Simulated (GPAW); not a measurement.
**MgTe (F-43m): G0W0 with GPAW, start to end**

Aim: the G0W0 gap of MgTe (F-43m) on LDA, step by step.

Program: GPAW 26.7.0. Level of theory: LDA and many-body steps on it, plane waves. Results are calculated unless marked as measured.

**1. Set-up**

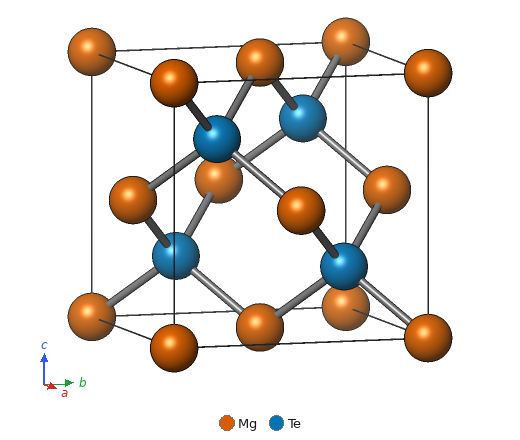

Start, viewed slightly off an axis; magnesium orange, tellurium blue. This picture shows the conventional cell, with its axes. Bonds to atoms that aren't drawn are left out. Some periodic images of atoms are drawn too.

The cell and positions are those that the Materials Project relaxed with its own functionals (PBE, PBE+U or r2SCAN), kept fixed. Spin-orbit coupling is left out unless a step names it.

**2. Ground state**

This step: GPAW 26.7.0; DFT, LDA, plane waves, PAW.

The ground-state density comes first.

The input, run.py:

```python
import json
import numpy as np
from gpaw.mpi import world
from ase import Atoms
from gpaw import GPAW, PW, FermiDirac

atoms = Atoms(['Mg', 'Te'],
    cell=[[0.0000000000, 3.2319988239, 3.2319988239],
      [3.2319988239, 0.0000000000, 3.2319988239],
      [3.2319988239, 3.2319988239, 0.0000000000]],
    scaled_positions=[[0.0000000000, 0.0000000000, 0.0000000000],
      [0.7500000000, 0.7500000000, 0.7500000000]],
    pbc=(True, True, True))
calc = GPAW(mode=PW(450),
    xc='LDA',
    kpts={'size': (6, 6, 6), 'gamma': True},
    occupations=FermiDirac(0.001),
    nbands=-7,
    convergence={'density': 1e-6, 'bands': -3},
    maxiter=100,
    txt='gs.txt')
atoms.calc = calc
res = {'energy': atoms.get_potential_energy()}
kpts = calc.get_ibz_k_points()
res['kpts'] = kpts
res['eigenvalues'] = [calc.get_eigenvalues(kpt=k) for k in range(len(kpts))]
res['n_electrons'] = calc.get_number_of_electrons()
calc.write('gs.gpw')

if world.rank == 0:
    with open('result.json', 'w') as f:
        json.dump(res, f, default=lambda x: x.tolist())
```

Command:

```console
mpirun -n 4 gpaw python run.py
```

Numbers of over 12 decimals in the logs are rounded to 6 here.

Output:

```text
__  _  _
 | _ |_)|_||  |
 |__||  | ||/\| - 26.7.0

Input parameters:
  mode=PW(ecut=450.000000),
  convergence={'density': 1e-06, 'bands': -3},
  kpts=MonkhorstPack(size=(6, 6, 6), gamma=True),
  maxiter=100,
  nbands=-7,
  occupations=Occupations(name='fermi-dirac', width=0.001, fixmagmom=False),
  xc=XC(name='LDA')
  [... matrices ...]
Diagonalizing LCAO Hamiltonian
Converting LCAO to pw mode

                      Te

       Mg

Atoms  # Å, Bohr magnetons
|   | symbol |        x |        y |        z |    initial magnetic moments |
| 0 |     Mg | 0.000000 | 0.000000 | 0.000000 | ( 0.0000,  0.0000,  0.0000) |
| 1 |     Te | 4.847998 | 4.847998 | 4.847998 | ( 0.0000,  0.0000,  0.0000) |

Unit cell  # Å
| periodic |        x |        y |        z |  lengths |    angles |
|      yes | 0.000000 | 3.231999 | 3.231999 | 4.570737 | 60.000000 |
|      yes | 3.231999 | 0.000000 | 3.231999 | 4.570737 | 60.000000 |
|      yes | 3.231999 | 3.231999 | 0.000000 | 4.570737 | 60.000000 |

Number of symmetries: 24
Symmetry operations  # r_c * U_cc + t_c -> r_c
|    | kind |            matrix            |
|  0 |  E   |  1, 0, 0,  0, 1, 0,  0, 0, 1 |
|  1 |  σ   |  1, 0, 0,  0, 0, 1,  0, 1, 0 |
|  2 |  σ   |  1, 0,-1,  0, 1,-1,  0, 0,-1 |
|  3 |  C3  |  1, 0,-1,  0, 0,-1,  0, 1,-1 |
|  4 |  C3  |  1,-1, 0,  0,-1, 1,  0,-1, 0 |
|  5 |  σ   |  1,-1, 0,  0,-1, 0,  0,-1, 1 |
|  6 |  σ   |  0, 1, 0,  1, 0, 0,  0, 0, 1 |
|  7 |  C3  |  0, 1, 0,  0, 0, 1,  1, 0, 0 |
|  8 |  C2  |  0, 1,-1,  1, 0,-1,  0, 0,-1 |
|  9 |  S4  |  0, 1,-1,  0, 0,-1,  1, 0,-1 |
| 10 |  C3  |  0, 0, 1,  1, 0, 0,  0, 1, 0 |
| 11 |  σ   |  0, 0, 1,  0, 1, 0,  1, 0, 0 |
| 12 |  S4  |  0, 0,-1,  1, 0,-1,  0, 1,-1 |
| 13 |  C3  |  0, 0,-1,  0, 1,-1,  1, 0,-1 |
| 14 |  S4  |  0,-1, 1,  1,-1, 0,  0,-1, 0 |
| 15 |  C2  |  0,-1, 1,  0,-1, 0,  1,-1, 0 |
| 16 |  C3  |  0,-1, 0,  1,-1, 0,  0,-1, 1 |
| 17 |  S4  |  0,-1, 0,  0,-1, 1,  1,-1, 0 |
| 18 |  S4  | -1, 1, 0, -1, 0, 1, -1, 0, 0 |
| 19 |  C3  | -1, 1, 0, -1, 0, 0, -1, 0, 1 |
| 20 |  C3  | -1, 0, 1, -1, 1, 0, -1, 0, 0 |
| 21 |  S4  | -1, 0, 1, -1, 0, 0, -1, 1, 0 |
| 22 |  σ   | -1, 0, 0, -1, 1, 0, -1, 0, 1 |
| 23 |  C2  | -1, 0, 0, -1, 0, 1, -1, 1, 0 |

BZ-sampling:
  Number of BZ points: 216
  Number of IBZ points: 16

  Monkhorst-Pack size: [6, 6, 6]
  Monkhorst-Pack shift: [0.083333, 0.083333, 0.083333]

K-points  # in reciprocal-cell coordinates
|     |                                coordinates |     weight |
|   0 | (  0.00000000,   0.00000000,   0.00000000) | 0.00462963 |
|   1 | (  0.16666667,   0.16666667,   0.00000000) | 0.02777778 |
|   2 | (  0.16666667,   0.16666667,   0.16666667) | 0.03703704 |
|   3 | (  0.33333333,   0.16666667,   0.16666667) | 0.05555556 |
|   4 | (  0.33333333,   0.33333333,  -0.33333333) | 0.05555556 |
|   5 | (  0.33333333,   0.33333333,   0.00000000) | 0.02777778 |
|   6 | (  0.33333333,   0.33333333,   0.16666667) | 0.11111111 |
|   7 | (  0.33333333,   0.33333333,   0.33333333) | 0.03703704 |
|   8 | (  0.50000000,   0.33333333,  -0.33333333) | 0.11111111 |
|   9 | (  0.50000000,   0.33333333,  -0.16666667) | 0.05555556 |
| ... |                                            |            |
|  15 | (  0.50000000,   0.50000000,   0.50000000) | 0.01851852 |

Plane wave coefficients: 1484
Cutoff: 450.000000 eV

Spin-components: 1 (collinear spins)
Bands:           15
Projectors:      10
Spin-degeneracy: 2
Datatype:        complex128

  Storage: CPU
  Wave functions: 5_602_560 bytes (1_400_640 per core)
  Projectors: 7_843_584 bytes (1_960_896 per core)
  [... matrices ...]
Parallelization:
  kpt:    4
  domain: 1
  band:   1

Density:
  Valence electrons: 16.0
  Components: 1
  Grid points: [24 24 24]
  Charge: 0.0  # |e|

Potential:
  Grid points: [24 24 24]

species:
  Mg:
    name:    Magnesium
    Z:       12.0
    valence: 10
    core:    2
    charge:  0.0  # [|e|]
    compensation charges:
      type: gauss
      rc: 0.33  # [Å]
      lmax: 2
    cutoffs:
      filter: 1.86  # [Å]
      core: 0.54  # [Å]
    projectors
    | kind |    occ | energy [eV] | rcut [Å] |
    |   2s |  2.000 |     -79.291 |    1.090 |
    |   3s |  2.000 |      -4.782 |    1.090 |
    |   2p |  6.000 |     -46.725 |    1.085 |
    |   3p |  0.000 |      -1.374 |    1.085 |
    |    d |        |       0.000 |    1.037 |

    Using partial waves for Mg as LCAO basis

  Te:
    name:    Tellurium
    Z:       52.0
    valence: 6
    core:    46
    charge:  0.0  # [|e|]
    compensation charges:
      type: gauss
      rc: 0.36  # [Å]
      lmax: 2
    cutoffs:
      filter: 2.09  # [Å]
      core: 3.17  # [Å]
    projectors
    | kind |    occ | energy [eV] | rcut [Å] |
    |   5s |  2.000 |     -15.337 |    1.180 |
    |   5p |  4.000 |      -6.113 |    1.196 |
    |    s |        |      11.875 |    1.180 |
    |    p |        |      21.098 |    1.196 |
    |    d |        |       0.000 |    1.238 |

    Using partial waves for Te as LCAO basis

Reference energy: -190064.726160  # eV

eigensolver:
  PPCG
  Converge bands: -3
  niter=2

density mixing:
  MSR1-Mixer
  Pratt-step length: 0.05
  Maximum mixing coefficient: 0.75
  Old densities: 10
  SVD Regularization: 0.005
  Good broyden scale: 1.0
  Trust region scale: 1.0
  Backstep threshold: 4.0
  History deletion threshold: 6.0
  Fourier metric: weight=20.0, sigma=0.015

occupation numbers:
  Fermi-Dirac:
    width: 0.0010  # eV

poisson solver:
  ecut: 3600.000000  # eV

xc functional:
  name: None

Initialization done in: 0.638 s

convergence criteria:
- Maximum integral of absolute [dens]ity change: 1e-06 electrons / valence electron
- Maximum [total energy] change in last 3 cyles: 0.0005 eV / valence electron
- Maximum integral of absolute [eigenst]ate change: 4e-08 eV^2 / valence electron
maximum number of iterations: 100

SCF iterations
|iter     |     time |      energy | eigst |  dens |
|iter:   1|  |   -7.606349 | +0.65 |       |
|iter:   2|  |   -7.574383 | -0.02 | -1.18 |
|iter:   3|  |   -7.419394 | -1.52 | -1.21 |
|iter:   4|  |   -7.419089 | -3.26 | -1.83 |
|iter:   5|  |   -7.419168c| -4.21 | -2.35 |
|iter:   6|  |   -7.419174c| -5.68 | -3.25 |
|iter:   7|  |   -7.419174c| -6.80 | -3.80 |
|iter:   8|  |   -7.419174c| -7.54c| -4.90 |
|iter:   9|  |   -7.419174c| -8.20c| -5.44 |
|iter:  10|  |   -7.419174c| -8.64c| -6.36c|

Converged in 10 steps
SCF loop duration: 1.329 s (0.133 s/step)
Energy contributions relative to reference atoms: (reference = -190064.726160)
  [... matrices ...]
Energy contributions:
  Kinetic:           9.943825
  Coulomb:          -9.402850
  Zero:              0.106083
  External:          0.000000
  Xc:               -8.066233
  Entropy:          -0.000000
  Spinorbit:         0.000000
  ----------------------------
  Free energy:      -7.419174
  Extrapolated:     -7.419174

dipole moment: (-4.998369, -4.998369, -4.998369)  # |e|*Ang

Fermi level: 2.691
Eigenvalues  # (at kpt = [0.000, 0.000, 0.000])
| band index |      eig [eV] | occ [0-2] |
|          0 |       -72.683 |     2.000 |
|          1 |       -40.124 |     2.000 |
|          2 |       -40.124 |     2.000 |
|          3 |       -40.124 |     2.000 |
|          4 |        -8.433 |     2.000 |
|          5 |         1.816 |     2.000 |
|          6 |         1.816 |     2.000 |
|          7 |         1.816 |     2.000 |
|          8 |         4.011 |     0.000 |
|          9 |         7.227 |     0.000 |
|         10 |         7.227 |     0.000 |
|         11 |         7.227 |     0.000 |
|         12 |        10.315 |     0.000 |
|         13 |        10.469 |     0.000 |
|         14 |        10.469 |     0.000 |

Gap: 2.195 eV
Transition (v -> c):
  (s=0, k=0, n=7, [0.00, 0.00, 0.00]) -> (s=0, k=0, n=8, [0.00, 0.00, 0.00])
No difference between direct/indirect transitions
# Writing to gs.gpw (mode='')
  [... matrices ...]
```

Elapsed: 3.4 s, on 4 MPI ranks of Arm Neoverse V2, shared host; peak memory 0.61 GiB.

Numbers from this step:

```yaml
total_energy: -7.419 eV
gap: 2.195 eV
k_of_the_valence_top: 0, 0, 0
k_of_the_conduction_bottom: 0, 0, 0
least_direct_gap: 2.195 eV
```

The gap is direct, at Γ.

**3. Empty states on the mesh, 4×4×4 mesh, 443 bands**

The sums over transitions need many empty states on a uniform mesh; this step solves for them.

The input, run.py:

```python
import json
import numpy as np
from gpaw.mpi import world
from gpaw import GPAW

calc = GPAW('gs.gpw').fixed_density(kpts={'size': (4, 4, 4), 'gamma': True},
    parallel={'domain': 1, 'band': 1},
    txt='nscf.txt')
calc.diagonalize_full_hamiltonian(nbands=443)
calc.write('full.gpw', mode='all')
res = {}
kpts = calc.get_ibz_k_points()
res['kpts'] = kpts
res['eigenvalues'] = [calc.get_eigenvalues(kpt=k) for k in range(len(kpts))]
res['n_electrons'] = calc.get_number_of_electrons()

if world.rank == 0:
    with open('result.json', 'w') as f:
        json.dump(res, f, default=lambda x: x.tolist())
```

Command:

```console
mpirun -n 4 gpaw python run.py
```

Output:

```text
Diagonalizing LCAO Hamiltonian
Converting LCAO to pw mode
convergence criteria:
- Maximum integral of absolute [eigenst]ate change: 4e-08 eV^2 / valence electron
maximum number of iterations: 100

SCF iterations
|iter     |     time |      energy | eigst |  dens |
|iter:   1|  |             | +0.65 |       |
|iter:   2|  |             | +0.27 |       |
|iter:   3|  |             | -1.55 |       |
|iter:   4|  |             | -3.01 |       |
|iter:   5|  |             | -4.39 |       |
|iter:   6|  |             | -5.69 |       |
|iter:   7|  |             | -6.77 |       |
|iter:   8|  |             | -7.68c|       |
SCF steps: 8
  __  _  _
 | _ |_)|_||  |
 |__||  | ||/\| - 26.7.0

Input parameters:
  mode=PW(ecut=450.000000),
  convergence={'density': 1e-06, 'bands': -3},
  gpts=array([24, 24, 24]),
  kpts=MonkhorstPack(size=(4, 4, 4), gamma=True),
  maxiter=100,
  nbands=15,
  occupations=Occupations(name='fermi-dirac', width=0.001, fixmagmom=False),
  parallel={'domain': 1, 'band': 1},
  xc=XC(name='LDA')
Matrix size: 1475x1475
# Writing to full.gpw (mode='all')
  [... matrices ...]

timing:  # [seconds]
  Total: 6.783  # ━━━━━━━━━━━━━━━━━━━━━━━━━━━━━━━━━━━━━━━━━━━━━━━━━━━━━━━━━━━
```

It took 9.3 s on 4 MPI ranks; peak memory 1.4 GiB; 37 s of CPU time.

This step gave:

```
gap                                                           : 2.195 eV
k of the valence top                                          : 0, 0, 0
k of the conduction bottom                                    : 0, 0, 0
least direct gap                                              : 2.195 eV
k points computed                                             : 8
lowest point of the top converged band, above the valence top : 188.8441 eV
```

On this mesh the gap is 2.195 eV.

**4. Screening and self-energy, 4×4×4 mesh, 201 bands, screening to 120 eV**

Now the one-shot GW correction: screening in the RPA, then the self-energy of the levels asked for.

This step: G0W0 on LDA, plane waves, PAW.

The input, run.py:

```python
import json
import numpy as np
from gpaw.mpi import world
from gpaw.response.g0w0 import G0W0

gw = G0W0('full.gpw',
    filename='gw',
    kpts=[0],
    bands=(6, 10),
    ecut=120,
    nbands=201,
    integrate_gamma='WS',
    ppa=True)
gw.calculate()
res = {mode: {k: v for k, v in r.items() if k != 'sigma_eskwn'}
       for mode, r in gw.all_results.items()}

if world.rank == 0:
    with open('result.json', 'w') as f:
        json.dump(res, f, default=lambda x: x.tolist())
```

Command:

```console
mpirun -n 4 gpaw python run.py
```

Output:

```text
Using integrator: PointIntegrator
FrequencyGridDescriptor(from 0.000+0.000j to 0.000+27.211j eV, 2 points)
Nonperiodic BCs:  [False False False]
Using integrator: PointIntegrator
FrequencyGridDescriptor(from 0.000+0.000j to 0.000+27.211j eV, 2 points)
Nonperiodic BCs:  [False False False]
  ___  _ _ _
 |   || | | |
 | | || | | |
 |__ ||_____|
 |___|

BZ k-points: Symmetries present (total): 24

  [... matrices ...]
64 k-points: 4 x 4 x 4 Monkhorst-Pack grid + [1/8,1/8,1/8]
8 k-points in the irreducible part of the Brillouin zone
       k-points in crystal coordinates                weights
   0:     0.00000000    0.00000000    0.00000000          1/64
   1:     0.25000000    0.25000000    0.00000000          6/64
   2:     0.25000000    0.25000000    0.25000000          8/64
   3:     0.50000000    0.25000000   -0.25000000          6/64
   4:     0.50000000    0.25000000    0.25000000         12/64
   5:     0.50000000    0.50000000    0.00000000          3/64
   6:     0.50000000    0.50000000    0.25000000         24/64
   7:     0.50000000    0.50000000    0.50000000          4/64

Distributing spins, k-points and bands (1 x 1 x 4) over 4 processes
Number of blocks: 1

Quasi particle states:
k-points (IBZ indices): [0]
Band range: (6, 10)
  [... matrices ...]
Computational parameters:
Plane wave cut-off: 120 eV
Number of bands: 201
Coulomb cutoff: None
Broadening: 0.1 eV

fxc modes: GW
Kernel: RPA
Using Godby-Needs plasmon-pole approximation:
  Fitting energy: i*E0, E0 = 1.000 Hartree
Summing all q:

Calculating screened Coulomb potential
No Coulomb truncation
FrequencyGridDescriptor(from 0.000+0.000j to 0.000+27.211j eV, 2 points)
Removing empty qpoint cache files...

Calculating chi0 body with:
    Ground state adapter containing:
    Number of spins: 1
    Number of kpoints: 64
    Number of irreducible kpoints: 8
    Number of completely occupied states: 8
    Number of partially occupied states: 8
    Occupied states memory: 1.6875 M / cpu

    Linear response parametrization:
    q_c: [0.0, 0.0, 0.0]
    Number of frequency points: 2
    Planewave cutoff: 120.0
    Number of bands: 201
    Number of planewaves: 181
    Broadening (eta): 1e-06
    comm.size: 4
    kncomm.size: 4
    blockcomm.size: 1

    Memory estimate of potentially large arrays:
        chi0_wGG: 0.999786 M / cpu
Integrating chi0 body.

Symmetries of q_c:
    Direct symmetries (Uq -> q): 24
    Indirect symmetries (TUq -> q): 24
In total 48 allowed symmetries.

  [... matrices ...]
8 groups of equivalent kpoints. 87.5% reduction.

Integral kind: response function
Integrating chi0 head and wings.

Symmetries of q_c:
    Direct symmetries (Uq -> q): 24
    Indirect symmetries (TUq -> q): 24
In total 48 allowed symmetries.

  [... matrices ...]
8 groups of equivalent kpoints. 87.5% reduction.

Integral kind: response function wings

Calculating chi0 body with:
    Ground state adapter containing:
    Number of spins: 1
    Number of kpoints: 64
    Number of irreducible kpoints: 8
    Number of completely occupied states: 8
    Number of partially occupied states: 8
    Occupied states memory: 1.6875 M / cpu

    Linear response parametrization:
[... the further q-points ...]

Results:
f:      Occupation numbers
eps:     KS-eigenvalues [eV]
vxc:     KS vxc [eV]
exx:     Exact exchange [eV]
sigma:   Self-energies [eV]
dsigma:  Self-energy derivatives
Z:       Renormalization factors
qp:      QP-energies [eV]

k-point 0 (0): (0.000, 0.000, 0.000)                GW
band       f     eps     vxc     exx   sigma  dsigma       Z      qp
                                                                   GW
   6   1.000   1.816 -13.797 -15.746   1.139  -0.274   0.785   1.180
   7   1.000   1.816 -13.797 -15.746   1.139  -0.274   0.785   1.180
   8   0.000   4.011 -11.099  -6.972  -3.275  -0.238   0.808   4.700
   9   0.000   7.227  -9.759  -5.165  -3.928  -0.263   0.792   7.754
```

It took 37 s on 4 MPI ranks; peak memory 1.2 GiB; 2.5 min of CPU time.

This step gave:

```
G0W0 gap on the points computed              : 3.520 eV
least direct G0W0 gap on the computed points : 3.520 eV
Z at the valence top                         : 0.7847
Z at the conduction bottom                   : 0.8078
starting gap on the mesh                     : 2.195 eV
k of the valence top                         : 0, 0, 0
k of the conduction bottom                   : 0, 0, 0
```

The gap on the mesh goes from 2.20 eV to 3.52 eV, a correction of +1.32 eV.

Limits: finite bands, cutoff and mesh; no spin-orbit coupling. v1 is the top filled band, c1 the lowest empty one. The levels before and after the correction (eV, zero at the valence-band top of each column):

|  | conduction bottom | valence top |
| --- | --- | --- |
| Kohn-Sham | 2.20 | 0.00 |
| G0W0 | 3.52 | 0.00 |

|  | level | energy (eV) |
| --- | --- | --- |
| Kohn-Sham | Γ v2-v1 | 0.000 |
| Kohn-Sham | Γ c1 | 2.195 |
| Kohn-Sham | Γ c2 | 5.411 |
| G0W0 | Γ v2-v1 | 0.000 |
| G0W0 | Γ c1 | 3.520 |
| G0W0 | Γ c2 | 6.573 |

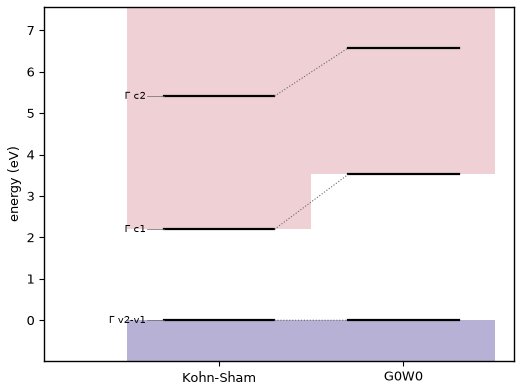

Levels before and after the correction. Shaded: valence and conduction bands.

**5. Where the time went**

Times are wall times on 4 MPI ranks of Arm Neoverse V2, shared host, good to a factor of about two.

| step | time | share | memory (GiB) |
| --- | --- | --- | --- |
| ground state | 3.4 s | 7 % | 0.61 |
| empty states on the mesh | 9.3 s | 19 % | 1.4 |
| screening and self-energy | 37 s | 74 % | 1.2 |

**6. What came out**

```json
{
 "LDA gap": "2.20 eV, direct",
 "G0W0 gap on the mesh": "3.52 eV",
 "GW settings": "4×4×4 mesh, 201 bands, screening to 120 eV, Godby-Needs plasmon pole",
 "known limits": "not at the basis limit; no spin-orbit coupling"
}
```

**Reading.** G0W0 moves the gap on the mesh from 2.20 eV to 3.52 eV (+1.32 eV), with Z of 0.78 and 0.81 at the edges. Only 1 of the mesh's irreducible points was corrected, so a valley elsewhere could overtake. The dearest step here is «screening and self-energy». Bands and cutoff are finite, so the gap is not at the basis limit. The miss can reach some tenths of an eV and take either sign; the mesh is an error of its own. These stock PAW sets were not made for GW; the filled d or f shell of Te lies in the frozen core, which bears on start and correction. In the G0W0 run levels were corrected at 1 k point alone, so a gap called «on the mesh» is the least over those, and an edge elsewhere would be missed. The many-body steps are scalar-relativistic: spin-orbit coupling is not in them.

[Paths, hosts, dates, memory and timing lines, banners, echoed tables and standing remarks are left out of the program output.]

[Logs are printed without paths, hosts, clocks, repeated set-up lines and the standing remarks that a program may print on its own settings, such as how far it seeks lower states.]

[Runs of the session that timed out or met a known fault of the program may be left out.]

[Hosts, paths, dates, database ids (printed as entryN), source tags and the programs' standing remarks are cut or masked in the printed files.]
